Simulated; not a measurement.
**SnS2 (Berndtite-2T): convergence and level of theory in optics**

Settings are changed, step by step, from a base run on SnS2 (Berndtite-2T). The cell comes from an older database entry, whose edges can differ from later determinations, mostly by under a per cent.

Calculated with an electronic-structure code; DFT, PBE, plane-wave PAW, default files, scalar-relativistic, independent-particle optical response without local fields.

The database entry behind the starting cell differs from later determinations by our own check (c about 0.5 % short), so it need not match the best structure at ambient conditions.

**1. Set-up**

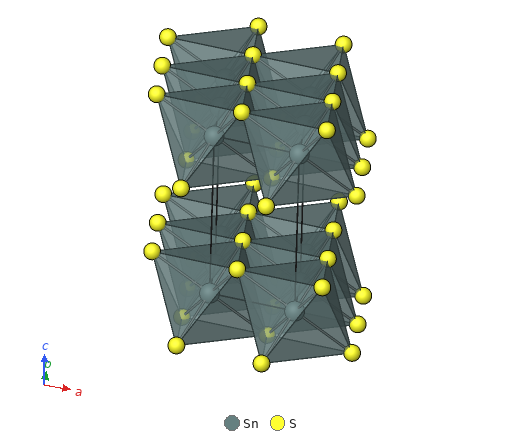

The cell as given, slightly off an axis (tin teal, sulfur yellow). 1×2×1 cells are drawn. Some periodic images of atoms are drawn too.

**2. Spectrum**

With the density converged, the vertical transitions are summed over the zone.

input.yaml

```yaml
crystal:
  lattice:
    - [3.639, 0.0, 0.0]
    - [-1.8195, 3.1514664444, 0.0]
    - [0.0, 0.0, 5.868]
  atoms:
    - { symbol: Sn, position: [0.0, 0.0, 0.0] }
    - { symbol: S, position: [0.6666666667, 0.3333333333, 0.75] }
    - { symbol: S, position: [0.3333333333, 0.6666666667, 0.25] }
kpoints:
  mp_grid: { grid: [7, 7, 4] }
scf:
  occupations: { method: fixed }
hamiltonian:
  xc: pbe
  pseudopotentials: { kind: paw }
output:
  optics:
    e_range: [0, 22]
    de: 0.05
    sigma: 0.1
    nscf_kmesh: { grid: [12, 12, 6] }
    bands: { spectra_wanted_up_to: 22 }
```

On the command line:

```
$ dft run input.yaml --threads 4 --pin off --max-ram 8192MiB --backend cpu --events-out ev --progress --plain --runs-dir out
```

Numbers of over 12 decimals in the logs are rounded to 6 here.

Log:

```text
[...]
Crystal: 3 atoms, lattice volume = 67.295 Å³
Basis set: ecut = 420 eV, 1315 PW (Γ)
Bands: 17, of which v1, the nominal top of the filled ones, is band 13 counted from 1 (12 counted from 0)
[...]
Space group: P-3m1 (ITA 164), of the structure as read, at distance tolerance 4.1e-5 Å
k-points: 28 of 196
[...]
preconditioner: auto → Resta (q_TF=auto, 2.328 Å⁻¹)  ε∞=3.0  [insulator: Δε(μ)=1.456 eV  Ē_g=16.139 eV  n_scr=22 (ndim 8)  ℏωp=23.1 eV  f_vac=0.022  ε∞_Penn≈3.0]
[...]
SCF 1 converged in 9 iterations: F = -7829.397729 eV  dr2 = 2.50e-12
[...]
SCF converged after 9 iterations
Free energy (F): -7829.397729 eV
[...]
Fermi energy:    6.652985 eV
[...]
(head of the table of spectra)
# eps_inf(xx yy zz) = 8.974359 8.974359 8.396593
# eps_inf_bands = all
# eps_inf_summed_bands(xx yy zz) = 8.935679 8.935679 8.358335
# eps_inf_completed(xx yy zz) = 8.974359 8.974359 8.396593
# k_sum = mesh_cells
# eps2_relative_error = 0.0013
# eps_inf_relative_error = 0.0037
# f_sum_n_eff(xx yy zz) = 20.270650 20.270650 20.349920 of n_electrons = 26.000000
# f_sum_n_eff_momentum_only(xx yy zz) = 18.946418 18.946418 18.919206
# n_bands = 51
# n_bands_set_by = photon_energy
# valid_up_to_ev = 31.579539
# evaluated_top_ev = 56.450000
# all_electron_strengths = true
# band_completion = completed
# lanczos_steps = 7
# wanted_up_to_ev = 22.000000
# change_inside_cells = 0.0005 (estimated)
```

Wall time 19 s (4 threads of Intel Xeon Platinum 8488C (Sapphire Rapids), shared host); peak memory 1.2 GiB; 74 s of CPU time.

This step gave:

| Quantity | Value |
| --- | --- |
| electronic dielectric constant ε∞, mean over x, y and z (by symmetry where fewer were run) | 8.782 |
| absorption onset, first axis (α over 10⁴ cm⁻¹, or the direct gap if that lies higher) | 1.964 eV |
| main peak of Im epsilon, first axis | 5.531 eV |
| centre of weight of the strongest loss peak in the window | 18.21 eV |
| photocurrent from vertical transitions in a film 500 nm thick on a perfect mirror (two passes), AM1.5G, no front reflection, all carriers collected | 15.07 mA/cm² |
| least direct gap on the mesh | 1.964 eV |
| bands summed | 51 |
| spectra valid up to | 31.58 eV |
| program's estimate of the k-sum error in Im epsilon | 0.13 % |
| electrons in the f-sum | 20.27 |

The Im ε has structure finer than the step of the table below, so its rows give means over 2 eV, whole bins alone (the curve runs from 0 to 22 eV). Peaks (eV: height): E ∥ x or y 4.3: 16.0, 5.5: 16.7, 6.3: 11.1, 8.9: 6.44; E ∥ z 2.5: 7.03, 5.6: 15.8, 6.3: 17.2.

Table of Im ε by photon energy; means over each step:

```csv
photon energy (eV),E ∥ x or y,E ∥ z
2,1.40,3.00
4,10.5,4.23
6,11.6,13.3
8,4.58,5.06
10,2.92,3.42
12,1.37,1.45
14,0.826,0.725
16,0.388,0.393
18,0.251,0.287
20,0.155,0.168
```

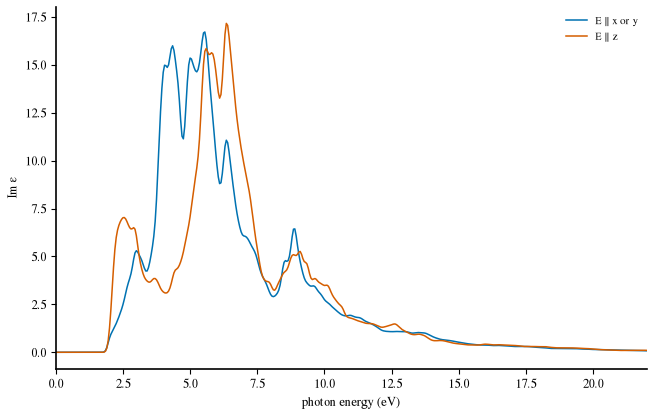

Im ε, plotted against photon energy.

**3. Sum at the mesh points, 10×10×6**

How good is the plain sum over mesh points?

Changes to input.yaml since step 2:

```diff
@@ -21,3 +21,4 @@
     sigma: 0.1
-    nscf_kmesh: { grid: [12, 12, 6] }
+    nscf_kmesh: { grid: [10, 10, 6] }
+    kdotp_interpolation: "off"
     bands: { spectra_wanted_up_to: 22 }
```

Log:

```text
[...]
Crystal: 3 atoms, lattice volume = 67.295 Å³
Basis set: ecut = 420 eV, 1315 PW (Γ)
Bands: 17, of which v1, the nominal top of the filled ones, is band 13 counted from 1 (12 counted from 0)
[...]
k-points: 28 of 196
[...]
SCF 1 converged in 9 iterations: F = -7829.397729 eV  dr2 = 2.50e-12
[...]
SCF converged after 9 iterations
Free energy (F): -7829.397729 eV
[...]
Fermi energy:    6.652985 eV
[...]
(head of the table of spectra)
# eps_inf(xx yy zz) = 9.008944 9.008944 8.414185
# eps_inf_bands = all
# eps_inf_summed_bands(xx yy zz) = 8.967362 8.967362 8.372641
# eps_inf_completed(xx yy zz) = 9.008944 9.008944 8.414185
# k_sum = mesh_points (output.optics.kdotp_interpolation: off)
# eps_inf_relative_error = 0.0066
# f_sum_n_eff(xx yy zz) = 19.914812 19.914812 19.943045 of n_electrons = 26.000000
# f_sum_n_eff_momentum_only(xx yy zz) = 18.866212 18.866212 18.831153
# n_bands = 49
# n_bands_set_by = photon_energy
# valid_up_to_ev = 30.326863
# evaluated_top_ev = 53.800000
# all_electron_strengths = true
# band_completion = completed
# lanczos_steps = 7
# wanted_up_to_ev = 22.000000
```

The job ended after 4.4 s (4 threads; peak memory 0.59 GiB; 16 s of CPU time).

Read-outs, printed or worked out from the files:

```
electronic dielectric constant ε∞, mean over x, y and z (by symmetry where fewer were run) : 8.811
centre of weight of the strongest loss peak in the window                                  : 18.22 eV
bands summed                                                                               : 49
spectra valid up to                                                                        : 30.33 eV
electrons in the f-sum                                                                     : 19.91
```

The sum runs over mesh points 0.20 Å⁻¹ apart with no interpolation, so peaks are partly noise of the mesh and static values carry its error.

The Im ε, E ∥ x or y has structure finer than the step of the table below, so its rows give means over 1 eV, whole bins alone (the curve runs from 0 to 22 eV). Peaks (eV: height): base run 4.3: 16.0, 5.5: 16.7, 6.3: 11.1, 8.9: 6.44; sum at the mesh points, 10×10×6 3.0: 6.57, 4.1: 17.1, 4.9: 20.5, 5.8: 17.8, 6.4: 13.0, 8.8: 7.65.

The runs together, line E ∥ x or y. Table of Im ε, E ∥ x or y by photon energy; means over each step:

| photon energy (eV) | base run | sum at the mesh points, 10×10×6 |
| --- | --- | --- |
| 1 | 0 | 0 |
| 2 | 0.835 | 0.853 |
| 3 | 4.30 | 4.04 |
| 4 | 12.0 | 12.3 |
| 5 | 14.1 | 13.6 |
| 6 | 11.8 | 12.7 |
| 7 | 6.55 | 6.22 |
| 8 | 3.61 | 3.62 |
| 9 | 4.80 | 4.83 |
| 10 | 2.82 | 2.84 |
| 11 | 1.88 | 1.92 |
| 12 | 1.30 | 1.22 |
| 13 | 1.05 | 1.09 |
| 14 | 0.844 | 0.861 |
| 15 | 0.529 | 0.509 |
| 16 | 0.375 | 0.376 |
| 17 | 0.318 | 0.322 |
| 18 | 0.252 | 0.250 |
| 19 | 0.196 | 0.191 |
| 20 | 0.152 | 0.161 |
| 21 | 0.117 | 0.111 |

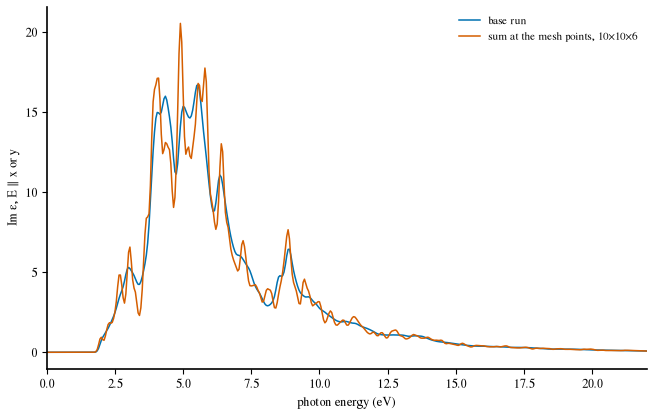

Im ε, E ∥ x or y, plotted against photon energy.

ε∞ goes from 8.78 to 8.81, the least direct gap stays at 1.96 eV and the centre of weight of the strongest loss peak stays at 18.2 eV, in 23 % of the base run's time.

**4. Norm-conserving files**

Norm-conserving potentials need a higher cutoff and treat the core region otherwise than PAW, so they check the potentials.

This step: DFT, PBE, plane waves, norm-conserving files, scalar-relativistic, independent-particle optical response without local fields.

input.yaml, the sections that differ from step 3:

```yaml
hamiltonian:
  xc: pbe
  pseudopotentials: { kind: nc }
output:
  optics:
    e_range: [0, 22]
    de: 0.05
    sigma: 0.1
    nscf_kmesh: { grid: [12, 12, 6] }
    bands: { spectra_wanted_up_to: 22 }
# crystal, kpoints, scf: as in step 3
```

Log:

```text
[...]
Crystal: 3 atoms, lattice volume = 67.295 Å³
Basis set: ecut = 979.609905 eV, 4685 PW (Γ)
Bands: 17, of which v1, the nominal top of the filled ones, is band 13 counted from 1 (12 counted from 0)
[...]
k-points: 28 of 196
[...]
SCF 1 converged in 9 iterations: F = -2807.863992 eV  dr2 = 3.42e-8
[...]
SCF converged after 9 iterations
Free energy (F): -2807.863992 eV
[...]
Fermi energy:    6.743461 eV
[...]
(head of the table of spectra)
# eps_inf(xx yy zz) = 8.981472 8.981472 8.401838
# eps_inf_bands = all
# eps_inf_summed_bands(xx yy zz) = 8.939879 8.939879 8.360659
# eps_inf_completed(xx yy zz) = 8.981472 8.981472 8.401838
# k_sum = mesh_cells
# eps2_relative_error = 0.0013
# eps_inf_relative_error = 0.0037
# f_sum_n_eff(xx yy zz) = 20.290219 20.290219 20.366468 of n_electrons = 26.000000
# f_sum_n_eff_momentum_only(xx yy zz) = 24.942607 24.942607 25.058460
# n_bands = 51
# n_bands_set_by = photon_energy
# valid_up_to_ev = 31.606854
# evaluated_top_ev = 56.500000
# band_completion = completed
# lanczos_steps = 11
# wanted_up_to_ev = 22.000000
# change_inside_cells = 0.0005 (estimated)
```

Wall time 34 s (4 threads); peak memory 1.8 GiB.

Read-outs, printed or worked out from the files:

* electronic dielectric constant ε∞, mean over x, y and z (by symmetry where fewer were run): 8.788
* absorption onset, first axis (α over 10⁴ cm⁻¹, or the direct gap if that lies higher): 1.965 eV
* main peak of Im epsilon, first axis: 5.538 eV
* centre of weight of the strongest loss peak in the window: 18.26 eV
* photocurrent from vertical transitions in a film 500 nm thick on a perfect mirror (two passes), AM1.5G, no front reflection, all carriers collected: 15.04 mA/cm²
* least direct gap on the mesh: 1.965 eV
* bands summed: 51
* spectra valid up to: 31.61 eV
* electrons in the f-sum: 20.29

The Im ε, E ∥ x or y has structure finer than the step of the table below, so its rows give means over 1 eV, whole bins alone (the curve runs from 0 to 22 eV). Peaks (eV: height): base run 4.3: 16.0, 5.5: 16.7, 6.3: 11.1, 8.9: 6.44; norm-conserving files 4.3: 16.0, 5.5: 16.7, 6.3: 11.1, 8.9: 6.48.

The runs together, line E ∥ x or y. The Im ε, E ∥ x or y by photon energy; means over each step:

```
photon energy (eV)  base run  norm-conserving files
                 1         0                      0
                 2     0.835                  0.831
                 3      4.30                   4.30
                 4      12.0                   12.0
                 5      14.1                   14.1
                 6      11.8                   11.9
                 7      6.55                   6.58
                 8      3.61                   3.62
                 9      4.80                   4.82
                10      2.82                   2.84
                11      1.88                   1.90
                12      1.30                   1.32
                13      1.05                   1.07
                14     0.844                  0.862
                15     0.529                  0.541
                16     0.375                  0.384
                17     0.318                  0.327
                18     0.252                  0.261
                19     0.196                  0.203
                20     0.152                  0.157
                21     0.117                  0.121
```

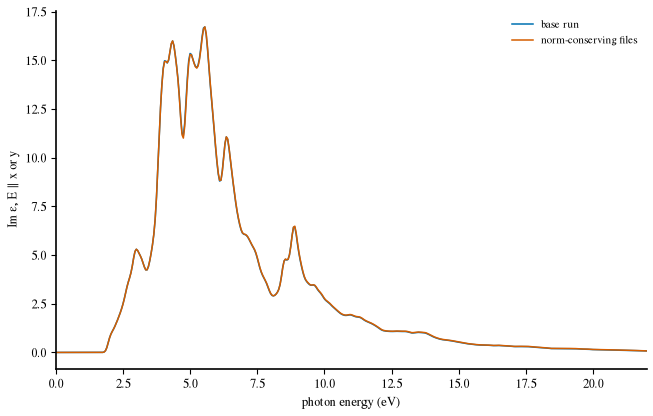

Im ε, E ∥ x or y against photon energy.

ε∞ hardly moves (8.782 to 8.788), the least direct gap hardly moves (1.964 to 1.965 eV), the onset hardly moves (1.964 to 1.965 eV) and the main peak hardly moves (5.531 to 5.538 eV), at 1.8 times the base run's time.

**5. The ladder**

Times are for 4 threads of Intel Xeon Platinum 8488C (Sapphire Rapids), shared host. Results by setting:

| no. | run | electronic dielectric constant ε∞, mean over x, y and z (by symmetry where fewer were run) | centre of weight of the strongest loss peak in the window (eV) | least direct gap on the mesh (eV) | time | memory (GiB) |
| --- | --- | --- | --- | --- | --- | --- |
| 1 | spectrum | 8.782 | 18.21 | 1.964 | 19 s | 1.2 |
| 2 | sum at the mesh points, 10×10×6 (k not converged) | 8.811 | 18.22 | 1.964 | 4.4 s | 0.59 |
| 3 | norm-conserving files | 8.788 | 18.26 | 1.965 | 34 s | 1.8 |

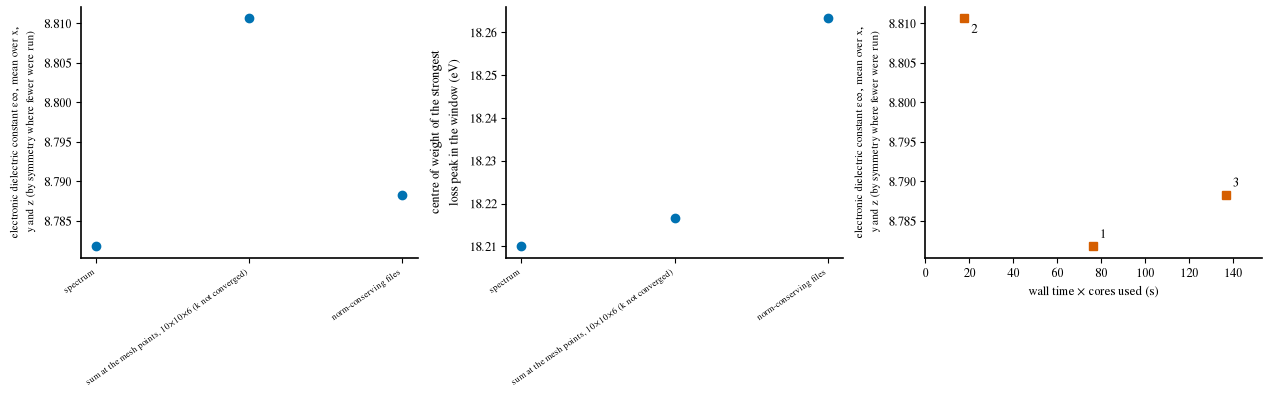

The series as plots; the last panel sets the first result against cost, with the runs numbered as in the table.

**6. Results**

```
electronic dielectric constant ε∞, mean over x, y and z (by symmetry where fewer were run) (independent particles)                                  : 8.78
absorption onset, first axis (α over 10⁴ cm⁻¹, or the direct gap if that lies higher)                                                               : 1.96 eV
main peak of Im epsilon, first axis                                                                                                                 : 5.53 eV
centre of weight of the strongest loss peak in the window, first axis                                                                               : 18.2 eV
photocurrent from vertical transitions in a film 500 nm thick on a perfect mirror (two passes), AM1.5G, no front reflection, all carriers collected : 15.1 mA/cm²
```

ε∞ changes by under 1 % in “sum at the mesh points, 10×10×6” and “norm-conserving files”. Lines 0.1 eV wide carry a tail of absorption under the direct gap, past the threshold already at 1.92 eV. Excitons and phonon-assisted transitions are missing, and so are local fields; PBE gaps are as a rule too small, which pulls the onset down and ε∞ up. In the base run ε includes the program's bounded estimate of what the bands above those summed add. Spin-orbit coupling is left out although heavy atoms are present.

[Logs are printed without paths, hosts, clocks, repeated set-up lines and the standing remarks that a program may print on its own settings, such as how far it seeks lower states.]

[Hosts, paths, dates, database ids (printed as entryN), source tags and the programs' standing remarks are cut or masked in the printed files.]
